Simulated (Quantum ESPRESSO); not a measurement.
# InAs (F-43m): zone-centre phonons, part 2 of 4

Aim: the zone-centre modes of InAs (F-43m).

Quantum ESPRESSO 7.5; DFT LDA, scalar-relativistic, plane waves, GBRV ultrasoft pseudopotentials.

So far. Step 2 (A first look): A gap of 0.79 eV opens on this mesh, so the crystal is taken as an insulator; the start stands at -0.13 GPa.

The database entry behind the starting cell differs from later determinations by our own check (about 0.4 % short), so it need not match the best structure at ambient conditions.

## Step 5: Zone-centre response

At q = 0 one unit cell holds all displacements; symmetry groups them into irreducible representations that are solved one by one. The response to a field gives ε∞ and the Born charges, which polar modes need.

File ph.in:

```
phonons
&inputph
   prefix = 'x'
   outdir = './tmp'
   fildyn = 'g.dyn'
   tr2_ph = 1.0d-18
   epsil = .true.
/
0.000000000000 0.000000000000 0.000000000000
```

Run with:

```sh
> OMP_NUM_THREADS=1 mpirun -n 4 ph.x -nk 4 -in ph.in > ph.out
```

The log of the run:

```text
[banners, grids, parts of the stress and lines that vanish by symmetry left out]
[banner, memory and clock lines left out]
Program PHONON v.7.5

     ./tmp/x.save/

     IMPORTANT: XC functional enforced from input :
     Exchange-correlation= PZ
                           (   1   1   0   0   0   0   0)
     Any further DFT definition will be discarded
     Please, verify this is what you really want

     G-vector sticks info

     Reading collected, re-writing distributed wavefunctions in ./tmp/

     Number and degeneracy of irreps per q-point
       N         xq(1)         xq(2)         xq(3)   N irreps
       1   0.000000000   0.000000000   0.000000000       2
        3   3

     Calculation of q =    0.0000000   0.0000000   0.0000000

     phonons

     bravais-lattice index     =            2
     lattice parameter (alat)  =      11.3681  a.u.
     unit-cell volume          =     367.2874 (a.u.)^3
     number of atoms/cell      =            2
     number of atomic types    =            2
     kinetic-energy cut-off    =      50.0000  Ry
     charge density cut-off    =     400.0000  Ry
     convergence threshold     =      1.0E-18
     beta                      =       0.7000
     number of iterations used =            4
     Exchange-correlation= PZ
                           (   1   1   0   0   0   0   0)

     celldm(1)=   11.36812  celldm(2)=    0.00000  celldm(3)=    0.00000
     celldm(4)=    0.00000  celldm(5)=    0.00000  celldm(6)=    0.00000

     crystal axes: (cart. coord. in units of alat)
               a(1) = ( -0.5000  0.0000  0.5000 )
               a(2) = (  0.0000  0.5000  0.5000 )
               a(3) = ( -0.5000  0.5000  0.0000 )

     reciprocal axes: (cart. coord. in units 2 pi/alat)
               b(1) = ( -1.0000 -1.0000  1.0000 )
               b(2) = (  1.0000  1.0000  1.0000 )
               b(3) = ( -1.0000  1.0000 -1.0000 )

     Atoms inside the unit cell:

     Cartesian axes

     site n.  atom      mass           positions (alat units)
        1  In    114.8180   tau(    1) = (    0.00000    0.00000    0.00000  )
        2  As     74.9216   tau(    2) = (   -0.25000    0.25000    0.25000  )

     Computing dynamical matrix for
                    q = (   0.0000000   0.0000000   0.0000000 )

     25 Sym.Ops. (with q -> -q+G )

     G cutoff = 1309.4159  (  49757 G-vectors)     FFT grid: ( 54, 54, 54)
     G cutoff =  654.7080  (  17477 G-vectors)  smooth grid: ( 40, 40, 40)
     number of k points=    60
                       cart. coord. in units 2pi/alat
        k(    1) = (  -0.0625000   0.0625000   0.0625000), wk =   0.0078125
        k(    2) = (  -0.1875000   0.1875000  -0.0625000), wk =   0.0234375
        k(    3) = (  -0.3125000   0.3125000  -0.1875000), wk =   0.0234375
        [... further k-points left out ...]

     PseudoPot. # 1 for In read from file:
     ./pseudo/In.upf
     Pseudo is Ultrasoft + core correction, Zval = 13.0
     Using radial grid of  889 points,  6 beta functions with:
                l(1) =   0
                l(2) =   0
                l(3) =   1
                l(4) =   1
                l(5) =   2
                l(6) =   2
     Q(r) pseudized with  6 coefficients,  rinner =    1.400   1.400   1.400
                                                       1.400   1.400

     PseudoPot. # 2 for As read from file:
     ./pseudo/As.upf
     Pseudo is Ultrasoft + core correction, Zval =  5.0
     Using radial grid of  875 points,  6 beta functions with:
                l(1) =   0
                l(2) =   0
                l(3) =   1
                l(4) =   1
                l(5) =   2
                l(6) =   2
     Q(r) pseudized with  8 coefficients,  rinner =    1.300   1.300   1.300
                                                       1.300   1.300

     Mode symmetry, T_d (-43m)  point group:

     Electric field:
     Dielectric constant
     Born effective charges as d Force / d E

     Atomic displacements:
     There are    2 irreducible representations

     Representation     1      3 modes -  To be done

     Representation     2      3 modes -  To be done

     Alpha used in Ewald sum =   2.8000

     Electric Fields Calculation

      iter #   1   av.it.:   6.1
      thresh= 1.000E-02 alpha_mix =  0.700 |ddv_scf|^2 =  5.479E-08

      iter #   2   av.it.:  14.3
      thresh= 2.341E-05 alpha_mix =  0.700 |ddv_scf|^2 =  2.749E-09

      iter #   3   av.it.:  13.9
      thresh= 5.243E-06 alpha_mix =  0.700 |ddv_scf|^2 =  4.292E-11

      iter #   4   av.it.:  14.2
      thresh= 6.551E-07 alpha_mix =  0.700 |ddv_scf|^2 =  9.093E-13

      iter #   5   av.it.:  13.8
      thresh= 9.536E-08 alpha_mix =  0.700 |ddv_scf|^2 =  2.729E-14

      iter #   6   av.it.:  14.2
      thresh= 1.652E-08 alpha_mix =  0.700 |ddv_scf|^2 =  6.826E-16

      iter #   7   av.it.:  14.4
      thresh= 2.613E-09 alpha_mix =  0.700 |ddv_scf|^2 =  1.939E-17

      iter #   8   av.it.:  14.8
      thresh= 4.404E-10 alpha_mix =  0.700 |ddv_scf|^2 =  8.492E-20

     End of electric fields calculation

          Dielectric constant in cartesian axis

          (      17.596638638      -0.000000000      -0.000000000 )
          (      -0.000000000      17.596638638       0.000000000 )
          (      -0.000000000      -0.000000000      17.596638638 )

          Effective charges (d Force / dE) in cartesian axis without acoustic sum rule applied (asr)

           atom    1  In    Mean Z*:        2.51373
      Ex  (        2.51373       -0.00000       -0.00000 )
      Ey  (       -0.00000        2.51373        0.00000 )
      Ez  (       -0.00000        0.00000        2.51373 )
           atom    2  As    Mean Z*:       -2.52291
      Ex  (       -2.52291        0.00000        0.00000 )
      Ey  (        0.00000       -2.52291       -0.00000 )
      Ez  (        0.00000       -0.00000       -2.52291 )

          Effective charges Sum: Mean:       -0.00917
             -0.00917       -0.00000       -0.00000
             -0.00000       -0.00917        0.00000
             -0.00000        0.00000       -0.00917

          Effective charges (d Force / dE) in cartesian axis with asr applied:
           atom    1  In    Mean Z*:        2.51832
      E*x (        2.51832       -0.00000       -0.00000 )
      E*y (       -0.00000        2.51832        0.00000 )
      E*z (       -0.00000        0.00000        2.51832 )
           atom    2  As    Mean Z*:       -2.51832
      E*x (       -2.51832        0.00000        0.00000 )
      E*y (        0.00000       -2.51832       -0.00000 )
      E*z (        0.00000       -0.00000       -2.51832 )

     Representation #   1 modes #   1   2   3

     Self-consistent Calculation

      iter #   1   av.it.:   5.8
      thresh= 1.000E-02 alpha_mix =  0.700 |ddv_scf|^2 =  1.968E-08

      iter #   2   av.it.:  14.2
      thresh= 1.403E-05 alpha_mix =  0.700 |ddv_scf|^2 =  1.059E-09

      iter #   3   av.it.:  14.3
      thresh= 3.254E-06 alpha_mix =  0.700 |ddv_scf|^2 =  8.372E-11

      iter #   4   av.it.:  14.2
      thresh= 9.150E-07 alpha_mix =  0.700 |ddv_scf|^2 =  5.886E-13

      iter #   5   av.it.:  14.8
      thresh= 7.672E-08 alpha_mix =  0.700 |ddv_scf|^2 =  2.848E-14

      iter #   6   av.it.:  14.5
      thresh= 1.688E-08 alpha_mix =  0.700 |ddv_scf|^2 =  2.813E-16

[...]
End of self-consistent calculation

     Convergence has been achieved

     Representation #   2 modes #   4   5   6

     Self-consistent Calculation

[...]
iter #   2   av.it.:  14.8
      thresh= 9.193E-05 alpha_mix =  0.700 |ddv_scf|^2 =  9.430E-08

      iter #   3   av.it.:  14.3
      thresh= 3.071E-05 alpha_mix =  0.700 |ddv_scf|^2 =  4.169E-11

      iter #   4   av.it.:  14.5
      thresh= 6.457E-07 alpha_mix =  0.700 |ddv_scf|^2 =  7.830E-13

      iter #   5   av.it.:  14.2
      thresh= 8.849E-08 alpha_mix =  0.700 |ddv_scf|^2 =  4.337E-14

      iter #   6   av.it.:  14.0
      thresh= 2.082E-08 alpha_mix =  0.700 |ddv_scf|^2 =  2.681E-16

      iter #   7   av.it.:  14.7
      thresh= 1.637E-09 alpha_mix =  0.700 |ddv_scf|^2 =  6.989E-18

      iter #   8   av.it.:  14.5
      thresh= 2.644E-10 alpha_mix =  0.700 |ddv_scf|^2 =  9.995E-20

     End of self-consistent calculation

     Convergence has been achieved

     Number of q in the star =    1
     List of q in the star:
          1   0.000000000   0.000000000   0.000000000

          Dielectric constant in cartesian axis

          (      17.596638638      -0.000000000      -0.000000000 )
          (      -0.000000000      17.596638638       0.000000000 )
          (      -0.000000000      -0.000000000      17.596638638 )

          Effective charges (d Force / dE) in cartesian axis without acoustic sum rule applied (asr)

           atom    1  In    Mean Z*:        2.51373
      Ex  (        2.51373       -0.00000       -0.00000 )
      Ey  (       -0.00000        2.51373        0.00000 )
      Ez  (       -0.00000        0.00000        2.51373 )
           atom    2  As    Mean Z*:       -2.52291
      Ex  (       -2.52291        0.00000        0.00000 )
      Ey  (        0.00000       -2.52291       -0.00000 )
      Ez  (        0.00000       -0.00000       -2.52291 )

          Effective charges Sum: Mean:       -0.00917
             -0.00917       -0.00000       -0.00000
             -0.00000       -0.00917        0.00000
             -0.00000        0.00000       -0.00917

          Effective charges (d Force / dE) in cartesian axis with asr applied:
           atom    1  In    Mean Z*:        2.51832
      E*x (        2.51832       -0.00000       -0.00000 )
      E*y (       -0.00000        2.51832        0.00000 )
      E*z (       -0.00000        0.00000        2.51832 )
           atom    2  As    Mean Z*:       -2.51832
      E*x (       -2.51832        0.00000        0.00000 )
      E*y (        0.00000       -2.51832       -0.00000 )
      E*z (        0.00000       -0.00000       -2.51832 )

     Diagonalizing the dynamical matrix

     q = (    0.000000000   0.000000000   0.000000000 )

 **************************************************************************
     freq (    1) =      -0.227561 [THz] =      -7.590630 [cm-1]
     freq (    2) =      -0.227561 [THz] =      -7.590630 [cm-1]
     freq (    3) =      -0.227561 [THz] =      -7.590630 [cm-1]
     freq (    4) =       6.525534 [THz] =     217.668393 [cm-1]
     freq (    5) =       6.525534 [THz] =     217.668393 [cm-1]
     freq (    6) =       6.525534 [THz] =     217.668393 [cm-1]
 **************************************************************************

     Mode symmetry, T_d (-43m)  point group:

     freq (   1-   3) =         -7.6  [cm-1]   --> T_2  G_15 P_4   I+R
     freq (   4-   6) =        217.7  [cm-1]   --> T_2  G_15 P_4   I+R
```

Run time: 3.4 min. Hardware: 4 MPI ranks of Arm Neoverse V2, shared host.

Numbers from this step:

```
miss of the charge sum rule                                       : 0.009180 e
largest acoustic frequency at the zone centre before the sum rule : -7.59 cm⁻¹
highest optical zone-centre mode (no LO-TO term)                  : 217.7 cm⁻¹
lowest optical zone-centre mode                                   : 217.7 cm⁻¹
mean high-frequency dielectric constant                           : 17.60
largest Born charge in size (third of the trace)                  : 2.523 e
```

Born charge (rows field, columns displacement), before the sum rule (e), principal values of the symmetric part by kind of site:

| atom | atoms with these values | low | middle | high | mean |
| --- | --- | --- | --- | --- | --- |
| In1 | 1 | 2.51 | 2.51 | 2.51 | 2.51 |
| As2 | 1 | -2.52 | -2.52 | -2.52 | -2.52 |

In full for In1:

```
2.51 0.00 0.00
0.00 2.51 0.00
0.00 0.00 2.51
```

High-frequency dielectric tensor:

```
17.60  0.00  0.00
 0.00 17.60  0.00
 0.00  0.00 17.60
```

The acoustic modes at Γ come out as far as 7.6 cm⁻¹ from zero, where they should vanish, a small numerical error; the Born charges miss their sum rule by 0.0092 e, which is good.

## Step 6: Modes with the sum rule

A rigid shift of the crystal must cost nothing, but grids and finite bases break this; the acoustic sum rule is imposed before the matrix is diagonalised again. With Born charges the intensities follow, and the static dielectric tensor.

File dynmat.in:

```
&input
   fildyn = 'g.dyn'
   asr = 'simple'
   fileig = 'dynmat.eig'
   lperm = .true.
/
```

Run with:

```sh
> dynmat.x -in dynmat.in > dynmat.out
```

The log of the run:

```text
[banner, memory and clock lines left out]
Program DYNMAT v.7.5

     Reading Dynamical Matrix from file g.dyn
     ...Force constants read
     ...epsilon and Z* read
     A direction for q was not specified:TO-LO splitting will be absent

     Polarizability (A^3 units)
     multiply by 0.153087 for Clausius-Mossotti correction
        71.881929   -0.000000   -0.000000
        -0.000000   71.881929   -0.000000
        -0.000000    0.000000   71.881929

     IR activities are in (D/A)^2/amu units

# mode   [cm-1]    [THz]      IR
    1     -0.00   -0.0000    0.0000
    2     -0.00   -0.0000    0.0000
    3      0.00    0.0000    0.0000
    4    217.80    6.5295    3.2272
    5    217.80    6.5295    3.2272
    6    217.80    6.5295    3.2272

Electronic dielectric permittivity tensor (relative, adimensional)
        17.596639   -0.000000   -0.000000
        -0.000000   17.596639   -0.000000
        -0.000000    0.000000   17.596639

 ... with zone-center polar mode contributions
        20.262639    0.000000    0.000000
         0.000000   20.262639    0.000000
         0.000000    0.000000   20.262639
```

Elapsed: 0.47 s, on 1 thread.

Numbers from this step:

```
highest optical zone-centre mode (no LO-TO term) : 217.8 cm⁻¹
lowest optical zone-centre mode                  : 217.8 cm⁻¹
mean static dielectric constant                  : 20.26
```

Unit eigenvectors of the mass-weighted matrix after the sum rule; no LO-TO term. Modes at Γ, with each element's share of the kinetic energy:

| mode | frequency (cm⁻¹) | symmetry | In % | As % |
| --- | --- | --- | --- | --- |
| 1 | 0.0 | acoustic | 61 | 39 |
| 2 | 0.0 | acoustic | 61 | 39 |
| 3 | 0.0 | acoustic | 61 | 39 |
| 4 | 217.8 | T2 | 39 | 61 |
| 5 | 217.8 | T2 | 39 | 61 |
| 6 | 217.8 | T2 | 39 | 61 |

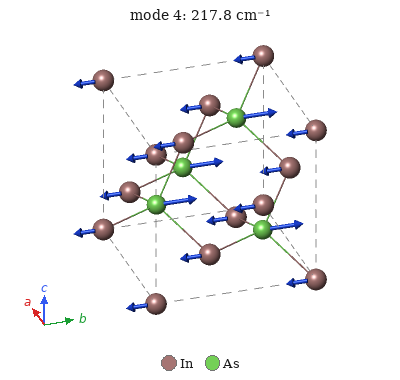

Displacement patterns of mode 4 at Γ; arrows are exaggerated. Bonds to atoms that aren't drawn are left out. Some periodic images of atoms are drawn too.

Degenerate modes summed, no LO-TO term. Lines of the infrared spectrum (strongest = 100):

| position (cm⁻¹) | lines merged | label | IR intensity, relative |
| --- | --- | --- | --- |
| 218 | 3 | T2 | 100 |

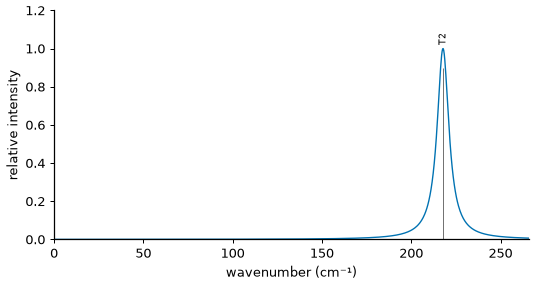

The infrared spectrum, broadened with Lorentzians of width 8 cm⁻¹; bars mark the lines.

Static dielectric tensor (ions relaxed, fixed cell):

```
20.26  0.00  0.00
 0.00 20.26  0.00
 0.00  0.00 20.26
```

The rule moves no optical mode by more than 0.2 cm⁻¹.

## Step 7: Modes along a direction of q (1 0 0)

A longitudinal polar mode sets up a macroscopic field that stiffens it; the term hangs on the direction from which q goes to zero.

File dynmat.in:

```
&input
   fildyn = 'g.dyn'
   asr = 'simple'
   fileig = 'dynmat.eig'
   q(1) = 1.0
   q(2) = 0.0
   q(3) = 0.0
/
```

Run with:

```sh
> dynmat.x -in dynmat.in > dynmat.out
```

The log of the run:

```text
[banner, memory and clock lines left out]
Program DYNMAT v.7.5

     Reading Dynamical Matrix from file g.dyn
     ...Force constants read
     ...epsilon and Z* read

     Polarizability (A^3 units)
     multiply by 0.153087 for Clausius-Mossotti correction
        71.881929   -0.000000   -0.000000
        -0.000000   71.881929   -0.000000
        -0.000000    0.000000   71.881929

     IR activities are in (D/A)^2/amu units

# mode   [cm-1]    [THz]      IR
    1     -0.00   -0.0000    0.0000
    2     -0.00   -0.0000    0.0000
    3      0.00    0.0000    0.0000
    4    217.80    6.5295    3.2272
    5    217.80    6.5295    3.2272
    6    233.72    7.0067    3.2272
```

Wall time 0.47 s (1 thread).

This step gave:

```yaml
highest_mode_moved_by_the_lo_to_term: 233.7 cm⁻¹
```

Zone-centre frequencies as printed; negative means imaginary. Modes:

| mode | frequency (cm⁻¹) |
| --- | --- |
| 1 | 0 |
| 2 | 0 |
| 3 | 0 |
| 4 | 217.8 |
| 5 | 217.8 |
| 6 | 233.7 |

The field moves one mode, from 218 to 234 cm⁻¹; the others stay.

## Step 8: Ground state, volume × 0.94

Bonds stiffen under compression, so frequencies follow the volume; the atoms are not relaxed anew.

File scf.in:

```
&control
   calculation = 'scf'
   prefix = 'x'
   outdir = './tmp'
   pseudo_dir = './pseudo'
   tprnfor = .true.
   tstress = .true.
/
&system
   ibrav = 2
   celldm(1) = 11.13605321
   nat = 2
   ntyp = 2
   ecutwfc = 50.0
   ecutrho = 400.0
   occupations = 'fixed'
   nbnd = 11
/
&electrons
   conv_thr = 1.0d-12
   mixing_beta = 0.7
   electron_maxstep = 100
/
ATOMIC_SPECIES
 In    114.8180  In.upf
 As     74.9216  As.upf
ATOMIC_POSITIONS crystal
 In     0.000000000   0.000000000   0.000000000
 As     0.250000000   0.250000000   0.250000000
K_POINTS automatic
 8 8 8 1 1 1
```

Run with:

```sh
> OMP_NUM_THREADS=1 mpirun -n 4 pw.x -nk 4 -in scf.in > scf.out
```

The log of the run:

```text
[banners, grids, parts of the stress and lines that vanish by symmetry left out]
[banner, memory and clock lines left out]
Program PWSCF v.7.5

[...]
kinetic-energy cutoff     =      50.0000  Ry
     charge density cutoff     =     400.0000  Ry
     scf convergence threshold =      1.0E-12
[...]
Exchange-correlation= SLA  PZ   NOGX NOGC
                           (   1   1   0   0   0   0   0)
[...]
24 Sym. Ops. (no inversion) found
[...]
number of k points=    60
[...]
End of self-consistent calculation
[...]
highest occupied, lowest unoccupied level (ev):     7.2526    8.0342
!    total energy              =    -172.94709711 Ry
[...]
convergence has been achieved in  11 iterations
[...]
atom    1 type  1   force =     0.00000000   -0.00000000    0.00000000
     atom    2 type  2   force =     0.00000000    0.00000000    0.00000000
     Total force =     0.000000     Total SCF correction =     0.000000
[...]
total   stress  (Ry/bohr**3)                   (kbar)     P=       48.27
[...]
XML data file, charge density, pseudopotentials, collected wavefunctions
```

Run time: 9.6 s. Hardware: 4 MPI ranks.

Read from the output:

| Property | Result |
| --- | --- |
| volume per atom | 25.58 Å³ |
| pressure | 4.827 GPa |
| gap on the k-mesh | 0.7816 eV |

(Continued in part 3 of 4.)

[Host names and launcher messages were left out of these logs when they were recorded.]

[Logs are printed without paths, hosts, clocks, repeated set-up lines and the standing remarks that a program may print on its own settings, such as how far it seeks lower states.]

[Hosts, paths, dates, database ids (printed as entryN), source tags and the programs' standing remarks are cut or masked in the printed files.]
